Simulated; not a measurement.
**GeN₂H (sextet): one geometry, many settings**

Aim: run GeN₂H (sextet) at one geometry under a spread of methods and options, and see what each costs and gives.

The runs use an electronic-structure code, Gaussian basis; the settings change from run to run.

36 further runs of the same task are left out: 5 for a known fault of the program, 14 that didn't finish, 17 set aside as unsound or not needed.

## (1) The system

The geometry is a PBE0/def2-TZVP stationary point (not a proven minimum) of the parent state, kept for this charge and spin. No spin-orbit coupling is included. The filled d shell of Ge may be among the frozen orbitals whatever the setting's name suggests; the logs give the count.

4 atoms, charge 0, spin multiplicity 6.

Atoms are counted from 1 here; the program's logs count them from 0.

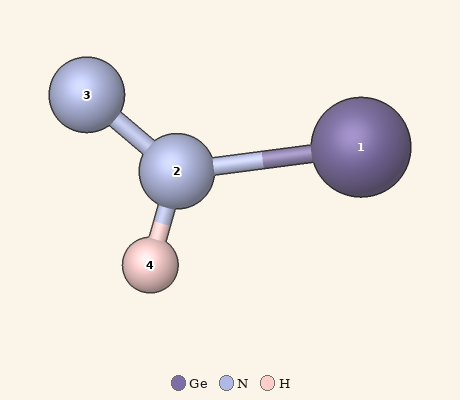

The geometry (germanium purple, nitrogen light blue, hydrogen pink); atoms are numbered from 1 in the order of the file.

Geometry (Å):

```
Ge    0.0000   -0.0219    0.6872
N     0.0000    0.3746   -1.2286
N     0.0000   -0.3604   -2.2318
H     0.0000    1.3833   -1.4364
```

## (2) HF/def2-SVP

File in.yaml:

```yaml
crystal:
  periodic: [false, false, false]
  atoms:
    - {symbol: Ge, position_ang: [0.000000, -0.021938, 0.687166]}
    - {symbol: N, position_ang: [0.000000, 0.374628, -1.228580]}
    - {symbol: N, position_ang: [0.000000, -0.360400, -2.231759]}
    - {symbol: H, position_ang: [0.000000, 1.383317, -1.436414]}
basis:
  gaussian: {orbitals: def2-SVP}
magnetization: {spin_polarized: false, initial_magnetization: 5}
hamiltonian: {xc: hf}
output: {orbitals: {seedname: orbitals}}
```

Run with:

```console
dft run in.yaml --threads 1 --pin off --events-out ev --progress --plain --max-ram 2393MiB
```

The program printed:

```text
Functional definition: HF
  name "HF"
  cite "Fock, Z. Phys. 61, 126 (1930) doi:10.1007/BF01340294"
  parent pbe
  exchange = exact_x
  correlation = 0
650 factors; integrals over basis functions are off by at most 1.4e-3 eV
mean field evaluation 1: about -59435.1002 eV, gradient 1.5e1 eV
mean field evaluation 2: about -59435.1051 eV, gradient 1.5e1 eV
mean field evaluation 4: about -59437.0936 eV, gradient 3.9e0 eV
mean field evaluation 8: about -59437.2983 eV, gradient 1.3e-1 eV
mean field evaluation 16: about -59426.5292 eV, gradient 3.4e1 eV
mean field evaluation 32: about -59421.3805 eV, gradient 3.5e1 eV
mean field -59437.29881891 eV, -2184.2804435469 hartree, gradient 1.2e-5 eV, S^2 8.750000; 0 other end points of the search recorded, 0 dependent functions left out
reference -59437.29881891 eV, -2184.2804435469 hartree; 26, 21 occupied and 39, 44 virtual orbitals, 650 factors
Total energy: -59437.29881891 eV, -2184.2804435469 hartree
```

It took 2.3 s on 1 thread of Arm Neoverse N1, shared host.

## (3) HF/cc-pVDZ

Edit in.yaml of step 2 so:

```diff
@@ -8,5 +8,5 @@
 basis:
-  gaussian: {orbitals: def2-SVP}
-magnetization: {spin_polarized: false, initial_magnetization: 5}
-hamiltonian: {xc: hf}
-output: {orbitals: {seedname: orbitals}}
+  gaussian: {orbitals: cc-pVDZ}
+magnetization: {spin_polarized: true, initial_magnetization: 5}
+hamiltonian: {xc: hf, pseudopotentials: {relativity: scalar}}
+output: {forces: true, orbitals: {seedname: orbitals}}
```

Launched as before.

The program printed:

```text
Functional definition: HF
  name "HF"
  cite "Fock, Z. Phys. 61, 126 (1930) doi:10.1007/BF01340294"
  parent pbe
  exchange = exact_x
  correlation = 0
645 factors; integrals over basis functions are off by at most 1.4e-3 eV
mean field evaluation 1: about -59911.3396 eV, gradient 1.2e1 eV
mean field evaluation 2: about -59911.4329 eV, gradient 1.2e1 eV
mean field evaluation 4: about -59913.2579 eV, gradient 3.1e0 eV
mean field evaluation 8: about -59913.6355 eV, gradient 5.0e-1 eV
mean field evaluation 16: about -59913.6503 eV, gradient 2.2e-5 eV
mean field evaluation 32: about -59905.7779 eV, gradient 1.9e1 eV
mean field evaluation 64: about -59913.6474 eV, gradient 2.8e-1 eV
mean field -59913.65032192 eV, -2201.7860383998 hartree, gradient 2.2e-5 eV, S^2 8.773676; 1 other end points of the search recorded, 0 dependent functions left out
the calculation of the forces begins
reference -59913.65032192 eV, -2201.7860383998 hartree; 26, 21 occupied and 34, 39 virtual orbitals, 645 factors
Total energy: -59913.65032192 eV, -2201.7860383998 hartree
Relativity: scalar
Atom 0 at     0.000000    -0.021938     0.687166 Å, force    -0.000000    -0.036123    -1.791556 eV/Å
Atom 1 at     0.000000     0.374628    -1.228580 Å, force     0.000000     5.189607     6.245367 eV/Å
Atom 2 at     0.000000    -0.360400    -2.231759 Å, force    -0.000000    -4.238105    -4.676597 eV/Å
Atom 3 at     0.000000     1.383317    -1.436414 Å, force    -0.000000    -0.915379     0.222786 eV/Å
Dipole moment:    -0.000000     0.330995     0.567843 e Å
```

It took 4.7 s on 1 thread of Arm Neoverse N1, shared host.

From the report: ⟨S²⟩ of the determinant 8.774 (pure sextet: 8.75).

## (4) HF/def2-SVP

File in.yaml:

```yaml
crystal:
  periodic: [false, false, false]
  atoms:
    - {symbol: Ge, position_ang: [0.000000, -0.021938, 0.687166]}
    - {symbol: N, position_ang: [0.000000, 0.374628, -1.228580]}
    - {symbol: N, position_ang: [0.000000, -0.360400, -2.231759]}
    - {symbol: H, position_ang: [0.000000, 1.383317, -1.436414]}
basis:
  gaussian: {orbitals: def2-SVP, point_charges: [{charge: 0.50, position_ang: [4.439, 0.230, 0.511]}]}
magnetization: {spin_polarized: false, initial_magnetization: 5}
hamiltonian: {xc: hf}
output: {orbitals: {seedname: orbitals}}
```

Launched as before.

The program printed:

```text
Functional definition: HF
  name "HF"
  cite "Fock, Z. Phys. 61, 126 (1930) doi:10.1007/BF01340294"
  parent pbe
  exchange = exact_x
  correlation = 0
653 factors; integrals over basis functions are off by at most 1.2e-3 eV
mean field evaluation 1: about -59435.1394 eV, gradient 1.5e1 eV
mean field evaluation 2: about -59435.1442 eV, gradient 1.5e1 eV
mean field evaluation 4: about -59437.0942 eV, gradient 4.0e0 eV
mean field evaluation 8: about -59437.3056 eV, gradient 1.3e-1 eV
mean field evaluation 16: about -59423.9530 eV, gradient 4.3e1 eV
mean field evaluation 32: about -59432.9740 eV, gradient 1.2e1 eV
mean field evaluation 64: about -59434.0231 eV, gradient 4.7e-1 eV
mean field -59437.30629930 eV, -2184.2807184459 hartree, gradient 1.7e-5 eV, S^2 8.750000; 0 other end points of the search recorded, 0 dependent functions left out
reference -59437.30629930 eV, -2184.2807184459 hartree; 26, 21 occupied and 39, 44 virtual orbitals, 653 factors
Total energy: -59437.30629930 eV, -2184.2807184459 hartree
```

It took 2.8 s on 1 thread of Arm Neoverse N1, shared host.

## (5) HF/6-31G

Edit in.yaml of step 4 so:

```diff
@@ -8,3 +8,3 @@
 basis:
-  gaussian: {orbitals: def2-SVP, point_charges: [{charge: 0.50, position_ang: [4.439, 0.230, 0.511]}]}
+  gaussian: {orbitals: 6-31G}
 magnetization: {spin_polarized: false, initial_magnetization: 5}
```

Launched as before.

The program printed:

```text
Functional definition: HF
  name "HF"
  cite "Fock, Z. Phys. 61, 126 (1930) doi:10.1007/BF01340294"
  parent pbe
  exchange = exact_x
  correlation = 0
551 factors; integrals over basis functions are off by at most 5.5e-4 eV
mean field evaluation 1: about -59434.3331 eV, gradient 1.4e1 eV
mean field evaluation 2: about -59434.4620 eV, gradient 1.4e1 eV
mean field evaluation 4: about -59436.4616 eV, gradient 3.5e0 eV
mean field evaluation 8: about -59436.6704 eV, gradient 7.1e-1 eV
mean field evaluation 16: about -59373.5576 eV, gradient 1.0e2 eV
mean field evaluation 32: about -59430.5247 eV, gradient 3.7e0 eV
mean field -59436.67804351 eV, -2184.2576304716 hartree, gradient 3.0e-5 eV, S^2 8.750000; 0 other end points of the search recorded, 0 dependent functions left out
reference -59436.67804351 eV, -2184.2576304716 hartree; 26, 21 occupied and 23, 28 virtual orbitals, 551 factors
Total energy: -59436.67804351 eV, -2184.2576304716 hartree
```

It took 1.6 s on 1 thread of Arm Neoverse N1, shared host.

## (6) CCSD on ROHF/6-31G

Edit in.yaml of step 5 so:

```diff
@@ -10,3 +10,3 @@
 magnetization: {spin_polarized: false, initial_magnetization: 5}
-hamiltonian: {xc: hf}
-output: {orbitals: {seedname: orbitals}}
+hamiltonian: {pseudopotentials: {relativity: scalar}}
+correlation: {method: ccsd, electrons: outside_noble_gas}
```

The command is unchanged.

The program printed:

```text
Functional definition: HF
  name "HF"
  cite "Fock, Z. Phys. 61, 126 (1930) doi:10.1007/BF01340294"
  parent pbe
  exchange = exact_x
  correlation = 0
554 factors; integrals over basis functions are off by at most 2.8e-4 eV
mean field evaluation 1: about -59908.5093 eV, gradient 1.5e1 eV
mean field evaluation 2: about -59908.6383 eV, gradient 1.5e1 eV
mean field evaluation 4: about -59910.5585 eV, gradient 3.8e0 eV
mean field evaluation 8: about -59910.7783 eV, gradient 7.7e-1 eV
mean field evaluation 16: about -59910.7874 eV, gradient 1.6e-6 eV
mean field evaluation 32: about -59905.1343 eV, gradient 8.9e0 eV
mean field evaluation 64: about -59907.3999 eV, gradient 4.0e-1 eV
mean field evaluation 96: about -59907.9958 eV, gradient 1.6e0 eV
mean field evaluation 128: about -59906.1851 eV, gradient 7.5e0 eV
mean field evaluation 160: about -59900.8391 eV, gradient 3.3e1 eV
mean field evaluation 192: about -59909.5608 eV, gradient 8.0e-2 eV
mean field evaluation 224: about -59907.5543 eV, gradient 1.6e-1 eV
mean field evaluation 256: about -59904.0657 eV, gradient 2.5e0 eV
mean field evaluation 288: about -59907.5996 eV, gradient 1.0e1 eV
mean field evaluation 320: about -59907.3786 eV, gradient 1.4e-1 eV
mean field evaluation 352: about -59907.3992 eV, gradient 3.3e-1 eV
mean field evaluation 384: about -59907.3794 eV, gradient 1.8e-1 eV
mean field evaluation 416: about -59910.7874 eV, gradient 1.2e-3 eV
mean field evaluation 448: about -59906.5485 eV, gradient 2.0e-3 eV
mean field evaluation 480: about -59907.6108 eV, gradient 2.1e0 eV
mean field evaluation 512: about -59904.3608 eV, gradient 1.0e1 eV
mean field evaluation 544: about -59910.7874 eV, gradient 3.2e-2 eV
mean field evaluation 576: about -59907.5547 eV, gradient 6.0e-1 eV
mean field evaluation 608: about -59906.4234 eV, gradient 8.5e-2 eV
mean field evaluation 640: about -59906.5485 eV, gradient 1.2e-3 eV
mean field -59910.78736695 eV, -2201.6808267453 hartree, gradient 1.6e-6 eV, S^2 8.750000; 9 other end points of the search recorded, 0 dependent functions left out
mean field evaluation 672: about -59906.9632 eV, gradient 7.8e-3 eV
mean field evaluation 704: about -59907.9804 eV, gradient 2.1e0 eV
determinant -59910.78736695 eV, -2201.6808267453 hartree, with singles and doubles -59916.52928180 eV, -2201.8918382240 hartree
determinant -59909.56083514 eV, -2201.6357525325 hartree, with singles and doubles -59914.63659023 eV, -2201.8222830916 hartree
determinant -59907.87201054 eV, -2201.5736893733 hartree, with singles and doubles -59914.48708487 eV, -2201.8167888711 hartree
determinant -59907.55429860 eV, -2201.5620136748 hartree, with singles and doubles -59914.07856908 eV, -2201.8017761927 hartree
determinant -59906.73560303 eV, -2201.5319271674 hartree, with singles and doubles -59912.06823481 eV, -2201.7278977709 hartree
16 core orbitals not correlated: weight in the atoms' cores, before any rotation towards them, 0.996 or more for the frozen orbitals, at most 0.002 for the correlated occupied ones
reference -59910.78736695 eV, -2201.6808267453 hartree; 10, 5 occupied and 23, 28 virtual orbitals, 554 factors
second order -5.04279334 eV of doubles, -0.14441565 eV of singles
cycle   1  -5.74275250 eV  change   -8.4e-4 eV  update   2.9e-3
cycle   2  -5.74398188 eV  change   -1.2e-3 eV  update   2.3e-3
cycle   3  -5.74355321 eV  change    4.3e-4 eV  update   1.1e-3
cycle   4  -5.74406314 eV  change   -5.1e-4 eV  update   4.4e-4
cycle   5  -5.74470399 eV  change   -6.4e-4 eV  update   1.7e-4
cycle   6  -5.74491827 eV  change   -2.1e-4 eV  update   5.9e-5
cycle   7  -5.74490876 eV  change    9.5e-6 eV  update   2.5e-5
cycle   8  -5.74489578 eV  change    1.3e-5 eV  update   9.8e-6
cycle   9  -5.74489116 eV  change    4.6e-6 eV  update   4.3e-6
Total energy: -59916.53225812 eV, -2201.8919476015 hartree
Relativity: scalar
```

It took 21 s on 1 thread of Arm Neoverse N1, shared host.

From the report: correlation -5.7449 eV; T1 0.029; largest double amplitude 0.04.

## (7) HF/cc-pVDZ

Edit in.yaml of step 6 so:

```diff
@@ -8,5 +8,5 @@
 basis:
-  gaussian: {orbitals: 6-31G}
+  gaussian: {orbitals: cc-pVDZ}
 magnetization: {spin_polarized: false, initial_magnetization: 5}
-hamiltonian: {pseudopotentials: {relativity: scalar}}
-correlation: {method: ccsd, electrons: outside_noble_gas}
+hamiltonian: {xc: hf}
+output: {orbitals: {seedname: orbitals}}
```

Same command.

The program printed:

```text
Functional definition: HF
  name "HF"
  cite "Fock, Z. Phys. 61, 126 (1930) doi:10.1007/BF01340294"
  parent pbe
  exchange = exact_x
  correlation = 0
645 factors; integrals over basis functions are off by at most 1.4e-3 eV
mean field evaluation 1: about -59443.9360 eV, gradient 1.5e1 eV
mean field evaluation 2: about -59444.0272 eV, gradient 1.5e1 eV
mean field evaluation 4: about -59445.9572 eV, gradient 4.1e0 eV
mean field evaluation 8: about -59446.1709 eV, gradient 7.2e-1 eV
mean field evaluation 16: about -59382.5790 eV, gradient 1.0e2 eV
mean field evaluation 32: about -59436.4878 eV, gradient 3.4e0 eV
mean field evaluation 64: about -59439.0498 eV, gradient 7.8e0 eV
mean field -59446.18142655 eV, -2184.6068733566 hartree, gradient 3.2e-5 eV, S^2 8.750000; 0 other end points of the search recorded, 0 dependent functions left out
reference -59446.18142655 eV, -2184.6068733566 hartree; 26, 21 occupied and 34, 39 virtual orbitals, 645 factors
Total energy: -59446.18142655 eV, -2184.6068733566 hartree
```

It took 2.6 s on 1 thread of Arm Neoverse N1, shared host.

## (8) HF/STO-3G

Edit in.yaml of step 7 so:

```diff
@@ -8,5 +8,6 @@
 basis:
-  gaussian: {orbitals: cc-pVDZ}
+  gaussian: {orbitals: STO-3G}
 magnetization: {spin_polarized: false, initial_magnetization: 5}
 hamiltonian: {xc: hf}
-output: {orbitals: {seedname: orbitals}}
+accuracy: high
+output: {forces: true, orbitals: {seedname: orbitals}}
```

Same command.

The program printed:

```text
Functional definition: HF
  name "HF"
  cite "Fock, Z. Phys. 61, 126 (1930) doi:10.1007/BF01340294"
  parent pbe
  exchange = exact_x
  correlation = 0
427 factors; integrals over basis functions are off by at most 4.7e-9 eV
mean field evaluation 1: about -58763.3302 eV, gradient 1.4e1 eV
mean field evaluation 2: about -58763.4701 eV, gradient 1.4e1 eV
mean field evaluation 4: about -58765.3192 eV, gradient 3.0e0 eV
mean field evaluation 8: about -58765.4774 eV, gradient 2.0e-2 eV
mean field evaluation 16: about -58700.5899 eV, gradient 7.8e1 eV
mean field -58765.47536162 eV, -2159.5913868698 hartree, gradient 1.7e-8 eV, S^2 8.750000; 0 other end points of the search recorded, 0 dependent functions left out
the calculation of the forces begins
reference -58765.47536162 eV, -2159.5913868698 hartree; 26, 21 occupied and 3, 8 virtual orbitals, 427 factors
Total energy: -58765.47536162 eV, -2159.5913868698 hartree
Atom 0 at     0.000000    -0.021938     0.687166 Å, force    -0.000000     0.234316    -3.090790 eV/Å
Atom 1 at     0.000000     0.374628    -1.228580 Å, force    -0.000000     7.815702    13.096349 eV/Å
Atom 2 at     0.000000    -0.360400    -2.231759 Å, force     0.000000    -7.908735    -9.909249 eV/Å
Atom 3 at     0.000000     1.383317    -1.436414 Å, force     0.000000    -0.141282    -0.096311 eV/Å
Dipole moment:    -0.000000     0.241282     0.794542 e Å
```

Run time: 1 s. Hardware: 1 thread of Arm Neoverse N1, shared host.

(Part 1 of 2 ends here.)
